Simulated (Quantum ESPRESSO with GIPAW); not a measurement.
# Parts of the ¹⁷O shielding in YScO₃

YScO₃, hexagonal, space group P6₃/mmc (No. 194). Shieldings were computed by the GIPAW method with PBEsol in Quantum ESPRESSO, after the atoms had been relaxed in the given cell. The method adds up four parts: the currents of the core electrons, of the valence electrons as smooth waves, and two corrections for what these waves miss close to the nucleus, one diamagnetic and one paramagnetic.

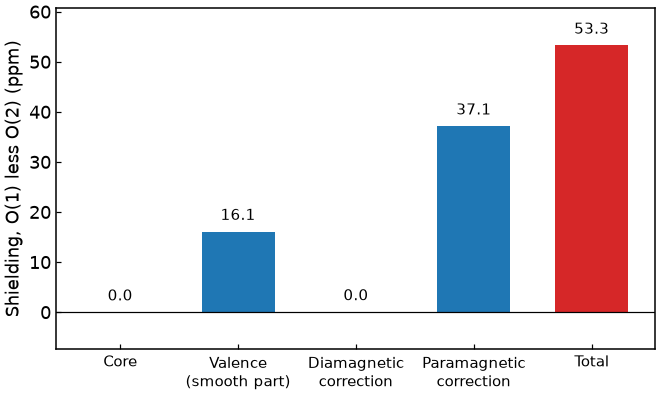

| site | neighbours | core | valence | diamagnetic corr. | paramagnetic corr. | shielding (ppm) |
| --- | --- | --- | --- | --- | --- | --- |
| O(2) | three Sc at 2.07 Å | 270.5 | −75.4 | 17.4 | −454.2 | −241.7 |
| O(1) | one Sc and three Y at 2.08 to 2.31 Å | 270.5 | −59.3 | 17.5 | −417.0 | −188.4 |

O(1) is shielded by 53.3 ppm more than O(2). Most of this, 37.1 ppm, comes from the paramagnetic correction. The core part is that of the free atom and so the same on both. Paramagnetic currents need empty states that the field can mix in, so they answer to bonding far more than diamagnetic ones do. NMR of YScO₃ has been measured on another structure (Pnma).

Measured cost of this study's runs, whether or not they are used above (PBEsol, YScO3, 10 atoms, k-mesh 7×7×2, cutoff 60 Ry), all on 4 MPI ranks of Intel Xeon Platinum 8488C (Sapphire Rapids), shared host:

| program | run | wall time |
| --- | --- | --- |
| Quantum ESPRESSO's pw.x | SCF | 3.2 min |
| Quantum ESPRESSO's gipaw.x | NMR shieldings | 17 min |

Each time is that of one step. Some steps read the files of earlier runs, which need not all be listed here.

[This study's Quantum ESPRESSO runs used a patched development version (8.0dev).]
